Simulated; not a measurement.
# Charge states of Ti_Zr in ZrO₂

Ti on a Zr site (Ti_Zr) in ZrO₂ (P2₁/c), in a supercell of 96 atoms, by r²SCAN. Formation energies are given with chemical potentials of the pure elements. For Zr that is the Zr-rich limit. Other conditions shift all charge states alike, by an amount that depends on the compounds of Ti too. The solid line is the lowest formation energy, dotted lines continue each charge state, and the slope is the charge.

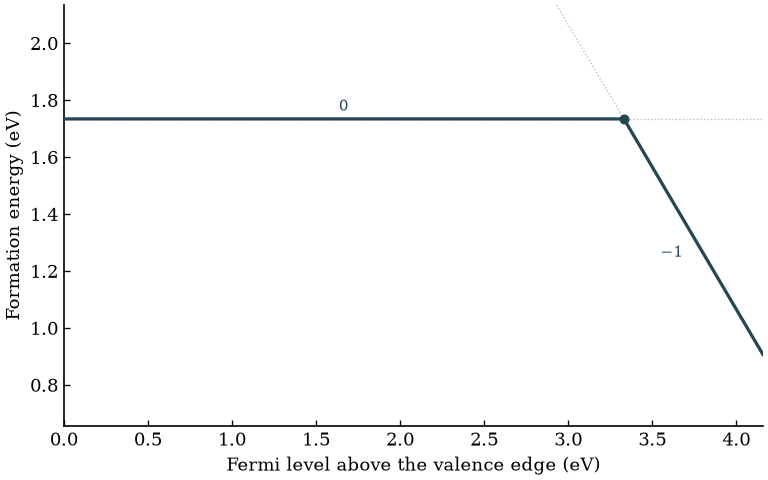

**Which charge state is the lowest with the Fermi level 1.7 eV above the valence edge, and what does the defect cost there?** 0, at 1.73 eV.

**Where is the level ε(0/−1)?** 3.33 eV above the valence edge, which is 0.83 eV below the conduction edge.

**Does it act as a donor or an acceptor when the Fermi level is in the middle of the gap?** Neither: it is neutral there.

Charge states from +1 to −1 were run. In charge state +1 carriers would sit in a band of the host, so it is left out. Charged states carry corrections for the periodic images and the potential's zero, of up to 0.17 eV. The gap is 4.16 eV in r²SCAN, as a rule still less than the measured one. The chemical potential of Ti is that of the pure element; where a compound with the host's elements holds it more firmly, the true limit is lower, which raises all these energies alike and leaves the levels alone.

Values given without a source come from calculations.

Wall times in the study that this comes from, which may hold more runs than are used here, all on 8 threads of Arm Neoverse V1, shared host:

| run | level | formula | atoms | charge | k-mesh | cutoff | runs | wall time |
| --- | --- | --- | --- | --- | --- | --- | --- | --- |
| relaxation of atoms | r2SCAN, spin-polarised | Zr31TiO64 | 96 | -1 | 1×1×1 | 500 eV | 1 | 8.6 min |
| relaxation of atoms | r2SCAN | Zr31TiO64 | 96 | 0 | 1×1×1 | 500 eV | 1 | 3.9 min |
| relaxation of atoms | r2SCAN, spin-polarised | Zr31TiO64 | 96 | +1 | 1×1×1 | 500 eV | 1 | 10 min |
| relaxation of atoms and bands | r2SCAN | ZrO2 | 12 | 0 | 2×2×2 | 500 eV | 1 | 37 s |
| SCF and fields at the nuclei, from a saved state | r2SCAN, spin-polarised | Zr31TiO64 | 96 | -1 | 2×2×2 | 500 eV | 1 | 6.9 min |
| SCF, from a saved state | r2SCAN | Zr31TiO64 | 96 | 0 | 2×2×2 | 500 eV | 3 | 3 to 3.1 min each |
| SCF and fields at the nuclei, from a saved state | r2SCAN, spin-polarised | Zr31TiO64 | 96 | +1 | 2×2×2 | 500 eV | 1 | 8.1 min |
| SCF and bands | r2SCAN | ZrO2 | 12 | 0 | 4×4×4 | 500 eV | 1 | 23 s |
| place-levels (post-processing) | r2SCAN | Zr31TiO64 | 96 | 0 | – | – | 1 | 0.44 s |

Each time is that of one step. Some steps read the files of earlier runs, which need not all be listed here.
